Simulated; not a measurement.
## CoSi2 (Fm-3m): pressure against volume, fitted and tested on a withheld row

The database entry behind the starting cell differs from later determinations by our own check (0.1 to 0.3 % short, probably kX units), so it need not match the best structure at ambient conditions.

System: CoSi2 (Fm-3m), 2 Si and 1 Co in the cell. From the study “CoSi2 (Fm-3m): zone-centre modes under pressure”.

Method: DFT LDA, scalar-relativistic, plane waves, PAW; PAW set soft_1. Settings shared by all rows: cutoff 420 eV. The runs are without spin polarisation, although the cell has an odd electron count. The PAW files were made for PBE; the program adapts parts of them to the functional of the run, but their partial waves stay those of PBE, an approximation that was not tested in this session. Only the zone centre was solved, so an instability at another wavevector cannot show here.

Each row is one cell with its response, relaxed at fixed volume as far as symmetry leaves anything free; energies are extrapolated to zero smearing, and E0 is that at rest; shape and atoms are relaxed in each cell where symmetry leaves them free; all runs use 16×16×16 k points and Methfessel-Paxton smearing of 0.2 eV.

Results; the value marked ? is withheld:

| volume (Å³/atom) | pressure (GPa) |
| --- | --- |
| 11.003 | ? |
| 11.247 | 20.44 |
| 11.492 | 14.47 |
| 11.736 | 9.11 |
| 11.981 | 4.31 |
| 12.103 | 2.10 |
| 12.225 | 0.00 |
| 12.47 | -3.86 |
| 12.714 | -7.32 |
| 12.959 | -10.41 |

**Question.** Choose a law, fit it, and give the withheld pressure (volume = 11.003 Å³/atom).

**Law.** The bulk modulus is B = −dP/d ln V, and it changes with volume, so the pressure is fitted as a parabola in u = ln(V/12.103). In symbols, P = c0 + c1 u + c2 u², with pressure in GPa.

**Fit.** Least squares on 9 rows gives c0 = 2.0931, c1 = -214.843 and c2 = 474.131.

| volume (Å³/atom) | u | computed | fit | computed − fit |
| --- | --- | --- | --- | --- |
| 11.247 | -0.073352 | 20.44 | 20.403 | 0.037 |
| 11.492 | -0.051802 | 14.47 | 14.495 | -0.025 |
| 11.736 | -0.030792 | 9.11 | 9.158 | -0.048 |
| 11.981 | -0.010131 | 4.31 | 4.318 | -0.008 |
| 12.103 | 0 | 2.10 | 2.093 | 0.007 |
| 12.225 | 0.01003 | 0.00 | -0.014 | 0.014 |
| 12.47 | 0.029872 | -3.86 | -3.902 | 0.042 |
| 12.714 | 0.04925 | -7.32 | -7.338 | 0.018 |
| 12.959 | 0.068337 | -10.41 | -10.374 | -0.036 |

At V = 12.103, where u = 0, the slope gives B = −dP/d ln V = 215 GPa. The fit crosses zero pressure at u = 0.00996, V = 12.22 Å³/atom.

**Prediction.** At volume = 11.003 Å³/atom, u = -0.095285, so the law predicts 26.869 GPa. The computed value is 27.10 GPa, 0.231 above the prediction (0.9 % of it). The row lies beyond the fitted rows, so this is an extrapolation. The miss is 7.8 times the rms residual of the fit, 0.030.

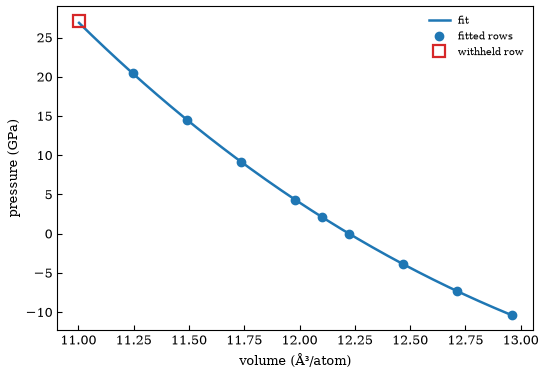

The rows, the fitted law and the withheld row.

Measured cost of this study's runs, whether or not they are used above (LDA, CoSi2, 3 atoms, cutoff 420 eV), all on 4 threads of AMD EPYC 7B13 (Zen 3), shared host:

| run | k-mesh | runs | wall time |
| --- | --- | --- | --- |
| cell relaxation | 6×6×6 | 1 | 1.3 s |
| cell relaxation | 14×14×14 | 1 | 4.1 s |
| cell relaxation | 16×16×16 | 1 | 5 s |
| DFPT phonons | 16×16×16 | 10 | 13 to 15 s each |
| SCF | 16×16×16 | 9 | 1.4 to 1.7 s each |

[Hosts, paths, dates, database ids (printed as entryN), source tags and the programs' standing remarks are cut or masked in the printed files.]
